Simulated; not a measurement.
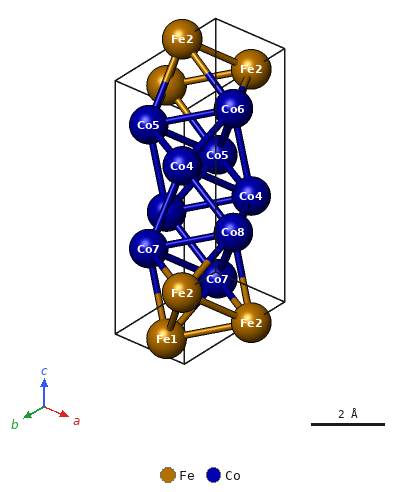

The structure (ball-and-stick view of the cell of the calculation, seen at an oblique angle; atoms are numbered from 1 in the order of the input).

# Single-point calculation of FeCo₃ (part 1 of 2)

FeCo₃ (P-6m2, 8 atoms in the cell), computed with DFT PBE, scalar-relativistic, plane waves, PAW, spin-polarised.

The structure was made by a generator, so it may or may not be a known phase. Figures and captions count atoms from 1; the log counts them from 0 in places.

The input
```yaml
crystal:
  lattice:
    - [1.2482134118, -2.161969048, 0.0]
    - [-3.7446402355, -2.161969048, 0.0]
    - [0.0, 0.0, -8.2174875736]
  atoms:
    - { symbol: Fe, position: [0.5, 0.8333333333, 1.0], spin: 2.67 }
    - { symbol: Fe, position: [1.0, 0.3333333333, 1.0], spin: 2.67 }
    - { symbol: Co, position: [0.5, 0.8333333333, 0.5], spin: 1.84 }
    - { symbol: Co, position: [1.0, 0.3333333333, 0.5], spin: 1.84 }
    - { symbol: Co, position: [1.0, 0.6666666667, 0.7444142558], spin: 1.86 }
    - { symbol: Co, position: [0.5, 0.1666666667, 0.7444142558], spin: 1.86 }
    - { symbol: Co, position: [1.0, 0.6666666667, 0.2555857442], spin: 1.86 }
    - { symbol: Co, position: [0.5, 0.1666666667, 0.2555857442], spin: 1.86 }
basis:
  ecutwfc: 420
kpoints:
  mp_grid: { grid: [8, 6, 4] }
hamiltonian:
  xc: pbe
scf:
  occupations: { method: gaussian, width: 0.2 }
  lower_state_search: "off"
output:
  forces: true
  stress: true
  eigenvalues: true
  populations: true
magnetization:
  spin_polarized: true
```

Hardware: 4 threads of Intel Xeon @ 2.70GHz, 189 GiB of memory available, shared host.

Launched with:
```bash
dft run input.yaml --threads 4 --pin off --max-ram 8192MiB --backend cpu --events-out ev --progress --plain --runs-dir out
```

Log
```
Engine: dft, x86_64-unknown-linux-gnu
Pseudopotentials: kind: paw
Pseudopotential: Fe, paw, valence charge 16, recommended cutoff 420 eV (normal), Fe.paw
Pseudopotential: Co, paw, valence charge 17, recommended cutoff 420 eV (normal), Co.paw
Functional definition: PBE
  parameter kappa = 0.804
  parameter beta = 0.06672455060314922
  exchange = pbe_x(kappa = kappa, mu = beta*pi^2/3)
  correlation = pbe_c(beta = beta)
Crystal: 8 atoms, lattice volume = 88.703 Å³
Basis set: ecut = 420 eV, 1709 PW (Γ), exchange–correlation on 36×60×120 points (8 copies of the dense FFT grid, shifted against one another)
Bands: 91, of which v1, the nominal top of the filled ones, is band 67 counted from 1 (66 counted from 0)
Symmetry: 8 space group operations
Space group: P-6m2 (ITA 187), of the structure as read, at distance tolerance 4.5e-5 Å
Magnetic group: BNS 187.209 (UNI 1439), of the structure as read, at distance tolerance 4.5e-5 Å
k-points: 60 of 192 (time reversal used)
Non-local potential: Fe, projectors of the file, l = 0: 3, l = 1: 2, l = 2: 3, l = 3: 1
Non-local potential: Co, projectors of the file, l = 0: 3, l = 1: 2, l = 2: 3, l = 3: 1
PAW form: soft (Blöchl's): semilocal exchange-correlation on the pseudo side does not see the compensation charge
PAW one-centre angular grid: Fe, 590 points (default); XC on 64 Gauss nodes
PAW one-centre angular grid: Co, 590 points (default); XC on 64 Gauss nodes
Initial density: superposition of atomic densities (chi_scale 0.1, normalization cell)
Starting moments: Σ|m| = 16.46 μB on 8 of 8 sites
Initial wavefunctions: pseudopotential atomic-orbital guess
Functional: x = pbe(κ = 0.804, μ = 0.2195149727645171), c = pbe(β = 0.06672455060314922)
iter 1 solved again at ethr=1.32e-3 eV; its pass at ethr=3.10e-3 eV (dr2=1.76e0 eV) is discarded
SCF iter   1: F=—  HF=-39717.011162 eV  |F-HF|=—  |Δ(HF+E_count)|=         —  Δρ=3.94e-2 (↑2.94e-2 ↓3.94e-2)  dr2=1.77e0  dr2_m=4.32e-1  M=14.385 μB ∫|m|=14.638 μB  β_m=0.30  ethr=1.32e-3  ⟨swp⟩=1.7  Hψ=45824  notcnv=0
preconditioner: auto → Kerker (q_TF=auto, 2.922 Å⁻¹)  [metal: Δε(μ)=0.005 eV  Ē_g=8.653 eV  σ=0.200 eV  W_gap=0.01  n_scr=32 (ndim 8)  ℏωp=33.0 eV  f_vac=0.000  D(μ)=9.20/eV (n_scr^D=124)]
spin=Collinear: Kerker preconditioning applied to the charge; magnetization (m = ρ↑ − ρ↓) channel mixes plain (no charge-response kernel on spin).
SCF iter   2: F=—  HF=-39717.219853 eV  |F-HF|=—  |Δ(HF+E_count)|=   2.09e-1  Δρ=3.71e-2 (↑1.31e-2 ↓3.71e-2)  dr2=1.25e0  dr2_m=3.76e-1  M=14.602 μB ∫|m|=15.011 μB  β_m=0.30  ethr=1.32e-3  ⟨swp⟩=2.0  Hψ=14411  notcnv=0
SCF iter   3: F=—  HF=-39717.396375 eV  |F-HF|=—  |Δ(HF+E_count)|=   1.77e-1  Δρ=2.51e-2 (↑2.34e-2 ↓2.51e-2)  dr2=2.05e0  dr2_m=1.31e-1  M=14.265 μB ∫|m|=14.822 μB  β_m=0.30  ethr=9.35e-4  ⟨swp⟩=2.0  Hψ=13840  notcnv=0  defer=667
SCF iter   4: F=—  HF=-39717.415695 eV  |F-HF|=—  |Δ(HF+E_count)|=   1.93e-2  Δρ=1.47e-2 (↑1.22e-2 ↓1.47e-2)  dr2=6.81e-2  dr2_m=1.33e-1  M=14.463 μB ∫|m|=15.125 μB  β_m=0.30  ethr=9.35e-4  ⟨swp⟩=1.9  Hψ=11871  notcnv=0  defer=680
SCF iter   5: F=—  HF=-39717.477467 eV  |F-HF|=—  |Δ(HF+E_count)|=   6.18e-2  Δρ=1.16e-2 (↑1.07e-2 ↓1.16e-2)  dr2=5.30e-2  dr2_m=8.62e-2  M=14.456 μB ∫|m|=15.215 μB  β_m=0.30  ethr=5.08e-5  ⟨swp⟩=1.8  Hψ=12134  notcnv=0  defer=682
SCF iter   6: F=—  HF=-39717.534469 eV  |F-HF|=—  |Δ(HF+E_count)|=   5.70e-2  Δρ=1.10e-2 (↑1.10e-2 ↓5.68e-3)  dr2=1.92e-2  dr2_m=5.54e-2  M=14.459 μB ∫|m|=15.292 μB  β_m=1.00  ethr=3.95e-5  ⟨swp⟩=2.0  Hψ=17106  notcnv=0  defer=702
SCF iter   7: F=—  HF=-39717.550863 eV  |F-HF|=—  |Δ(HF+E_count)|=   1.64e-2  Δρ=4.52e-3 (↑4.52e-3 ↓2.54e-3)  dr2=4.80e-3  dr2_m=9.39e-3  M=14.450 μB ∫|m|=15.481 μB  β_m=1.00  ethr=1.44e-5  ⟨swp⟩=2.0  Hψ=15970  notcnv=0  defer=711
SCF iter   8: F=—  HF=-39717.554926 eV  |F-HF|=—  |Δ(HF+E_count)|=   4.06e-3  Δρ=1.53e-3 (↑1.09e-3 ↓1.53e-3)  dr2=7.49e-4  dr2_m=1.18e-3  M=14.462 μB ∫|m|=15.552 μB  β_m=1.00  ethr=3.58e-6  ⟨swp⟩=2.0  Hψ=13647  notcnv=0  defer=731
SCF iter   9: F=—  HF=-39717.565057 eV  |F-HF|=—  |Δ(HF+E_count)|=   1.01e-2  Δρ=1.57e-3 (↑5.27e-4 ↓1.57e-3)  dr2=2.42e-3  dr2_m=5.44e-4  M=14.484 μB ∫|m|=15.597 μB  β_m=0.30  ethr=5.59e-7  ⟨swp⟩=2.0  Hψ=17860  notcnv=0  defer=731
Mixer restart at iter 9: flushing history
spin-set hold released at iteration 9 (site moments contracting): the magnetisation degrees of freedom join the quasi-Newton model from the next iteration; the mixer history was flushed
SCF iter  10: F=—  HF=-39717.572425 eV  |F-HF|=—  |Δ(HF+E_count)|=   7.37e-3  Δρ=1.32e-3 (↑6.63e-4 ↓1.32e-3)  dr2=1.98e-3  dr2_m=4.09e-4  M=14.488 μB ∫|m|=15.609 μB  β_m=0.60  ethr=5.59e-7  ⟨swp⟩=2.0  Hψ=17656  notcnv=0  defer=741
SCF iter  11: F=—  HF=-39717.580633 eV  |F-HF|=—  |Δ(HF+E_count)|=   8.21e-3  Δρ=5.09e-3 (↑2.88e-3 ↓5.09e-3)  dr2=5.76e-2  dr2_m=3.84e-3  M=14.552 μB ∫|m|=15.687 μB  β_m=0.37  ethr=5.59e-7  ⟨swp⟩=2.0  Hψ=17902  notcnv=0  defer=743  recentre
SCF iter  12: F=—  HF=-39717.578735 eV  |F-HF|=—  |Δ(HF+E_count)|=   1.90e-3  Δρ=1.39e-3 (↑8.47e-4 ↓1.39e-3)  dr2=2.46e-3  dr2_m=5.37e-4  M=14.525 μB ∫|m|=15.663 μB  β_m=0.55  ethr=5.59e-7  ⟨swp⟩=2.0  Hψ=17454  notcnv=0  defer=780
SCF iter  13: F=—  HF=-39717.580625 eV  |F-HF|=—  |Δ(HF+E_count)|=   1.89e-3  Δρ=2.86e-3 (↑1.03e-3 ↓2.86e-3)  dr2=1.16e-2  dr2_m=1.30e-3  M=14.556 μB ∫|m|=15.710 μB  β_m=0.47  ethr=5.59e-7  ⟨swp⟩=2.0  Hψ=17992  notcnv=0  defer=856  recentre
SCF iter  14: F=—  HF=-39717.580168 eV  |F-HF|=—  |Δ(HF+E_count)|=   4.58e-4  Δρ=8.64e-4 (↑2.71e-4 ↓8.64e-4)  dr2=7.82e-4  dr2_m=1.04e-4  M=14.547 μB ∫|m|=15.698 μB  β_m=0.43  ethr=5.59e-7  ⟨swp⟩=2.0  Hψ=17414  notcnv=0  defer=884
SCF iter  15: F=—  HF=-39717.580425 eV  |F-HF|=—  |Δ(HF+E_count)|=   2.58e-4  Δρ=3.55e-4 (↑1.00e-4 ↓3.55e-4)  dr2=1.67e-4  dr2_m=2.92e-5  M=14.561 μB ∫|m|=15.719 μB  β_m=0.64  ethr=5.59e-7  ⟨swp⟩=1.5  Hψ=11214  notcnv=0  defer=915
SCF iter  16: F=—  HF=-39717.580425 eV  |F-HF|=—  |Δ(HF+E_count)|=   8.47e-7  Δρ=2.41e-4 (↑1.60e-5 ↓2.41e-4)  dr2=1.12e-4  dr2_m=1.12e-5  M=14.566 μB ∫|m|=15.727 μB  β_m=0.82  ethr=1.25e-7  ⟨swp⟩=1.0  Hψ=9685  notcnv=0  defer=917
SCF iter  17: F=—  HF=-39717.580422 eV  |F-HF|=—  |Δ(HF+E_count)|=   2.44e-6  Δρ=4.44e-5 (↑4.35e-5 ↓4.44e-5)  dr2=3.84e-6  dr2_m=1.65e-7  M=14.570 μB ∫|m|=15.730 μB  β_m=0.91  ethr=8.35e-8  ⟨swp⟩=1.0  Hψ=9674  notcnv=0  defer=928
SCF iter  18: F=—  HF=-39717.580504 eV  |F-HF|=—  |Δ(HF+E_count)|=   8.23e-5  Δρ=4.00e-5 (↑1.37e-5 ↓4.00e-5)  dr2=4.11e-6  dr2_m=1.75e-7  M=14.570 μB ∫|m|=15.731 μB  β_m=0.91  ethr=2.86e-9  ⟨swp⟩=2.0  Hψ=12712  notcnv=0  defer=940
SCF iter  19: F=—  HF=-39717.580504 eV  |F-HF|=—  |Δ(HF+E_count)|=   2.32e-8  Δρ=2.65e-5 (↑1.23e-5 ↓2.65e-5)  dr2=1.76e-6  dr2_m=5.59e-8  M=14.570 μB ∫|m|=15.731 μB  β_m=0.96  ethr=2.86e-9  ⟨swp⟩=1.0  Hψ=9660  notcnv=0  defer=948
iter 20 met the thresholds in force, and the SCF goes on: an eigenvalue changes by 0.83 meV, over its tolerance of 0.50 meV (output.eigenvalues, Limitations)
SCF iter  20: F=-39717.580504 eV  HF=-39717.580504 eV  |F-HF|=3.39e-8  |Δ(HF+E_count)|=   4.99e-8  Δρ=3.36e-6 (↑1.55e-6 ↓3.36e-6)  dr2=3.61e-8  dr2_m=9.22e-10  M=14.570 μB ∫|m|=15.731 μB  β_m=0.86  ethr=7.46e-11  ⟨swp⟩=7.2  Hψ=44729  notcnv=0
SCF iter  21: F=-39717.580504 eV  HF=-39717.580504 eV  |F-HF|=8.44e-9  |Δ(HF+E_count)|=  5.60e-10  Δρ=1.93e-6 (↑7.37e-7 ↓1.93e-6)  dr2=8.80e-9  dr2_m=3.90e-10  M=14.570 μB ∫|m|=15.731 μB  ethr=2.69e-11  ⟨swp⟩=2.0  Hψ=26403  notcnv=0
SCF 1 converged in 21 iterations: F = -39717.580504 eV  dr2 = 8.80e-9
  greatest PAW one-centre occupation: 1.002 electrons in one spin orbital (limit 2), on the Fe atom at site 1 (counted from 0), in its partial waves of l = 1
```

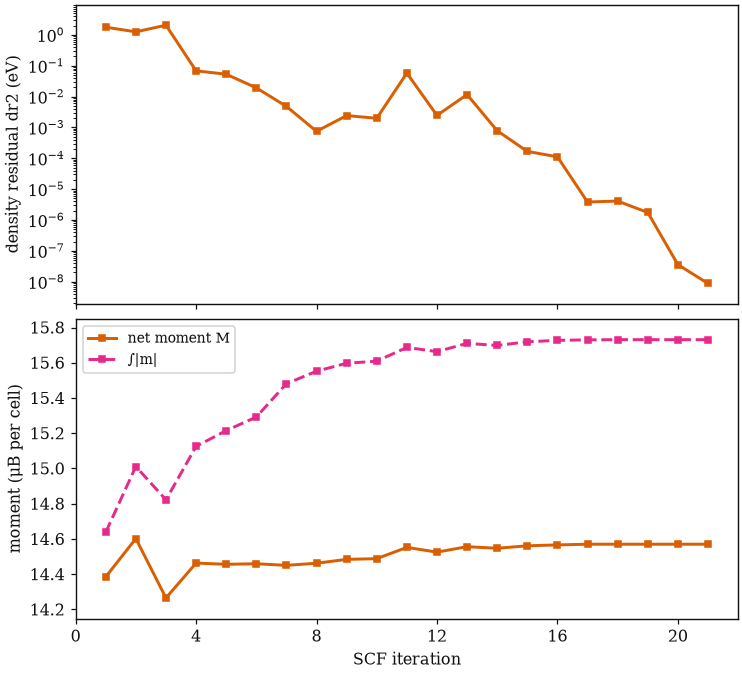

Convergence of the self-consistent field: density residual dr2 and magnetic moment against the SCF iteration. The residual falls unevenly and jumps up by a factor of two or more 3 times on the way down. The net moment goes from 14.4 to 14.6 μB per cell.

```
SCF converged after 21 iterations
an eigenvalue changed by more than its tolerance at an iteration that met the thresholds in force, so the SCF went on 1 time: the last check found none over its tolerance
Magnetization: 14.5701 μB (74.2850 up, 59.7150 down)
Absolute magnetization: 15.7342 μB (∫|ρ↑−ρ↓|, with the PAW one-centre terms)
Spin contamination: 0.2437 ħ² per cell (⟨S²⟩ above its minimum at these occupations)
Per-site moments (μB) at R_I (Å): [(2.4388099446134808, 1.029776064761259), (2.4388099446134803, 1.029776064761259), (1.6860831811034147, 1.0197462628597598), (1.6860831811034147, 1.0197462628597596), (1.7079730305028746, 1.01974626285976), (1.7079730305028749, 1.0197462628597598), (1.7079730305028755, 1.0197462628597598), (1.7079730305028755, 1.0197462628597596)]
Free energy (F): -39717.580504 eV
Harris-Foulkes:  -39717.580504 eV  (|F-HF|=8.44e-9)
Internal energy: -39717.413457 eV  (E = F + TS)
E sigma→0 (E₀):  -39717.496981 eV
Entropy (-TS):   -0.167047 eV (-20.881 meV/atom)
Fermi energy:    18.419469 eV
--- Per-component energies (eV) ---
  E_band       = -1910.868281
  E_kinetic    = 3421.123432
  E_local      = -21381.323227  (includes V_loc(G=0)·N_el)
  E_nonlocal   = 3164.837268
  E_hartree    = 8974.785020
  E_xc         = -1188.935122
  E_vxc        = -1533.545705  (∫ρ·V_xc dr)
  E_paw        = -11825.254333  (= ΣΔE_a)
  E_vpaw       = -3531.534537  (= ΣTr[D̂ρ^β])
  E_aug_tail   = 0.002271  (compensation charges beyond the density's cutoff)
  E_ewald      = -20882.648767
  E_smearing   = -0.167047  (= −TS)
  E_closure    = -0.000000  (closes the sum)
  Σ components = -39717.580504   (vs F -39717.580504, Δ=0.00e0)
```

Time and hardware: the PBE single point behind this (8 atoms in its input) took 56 s of wall time on 4 threads of Intel Xeon at 2.7 GHz. The machine was shared with other jobs. The program was a development build.
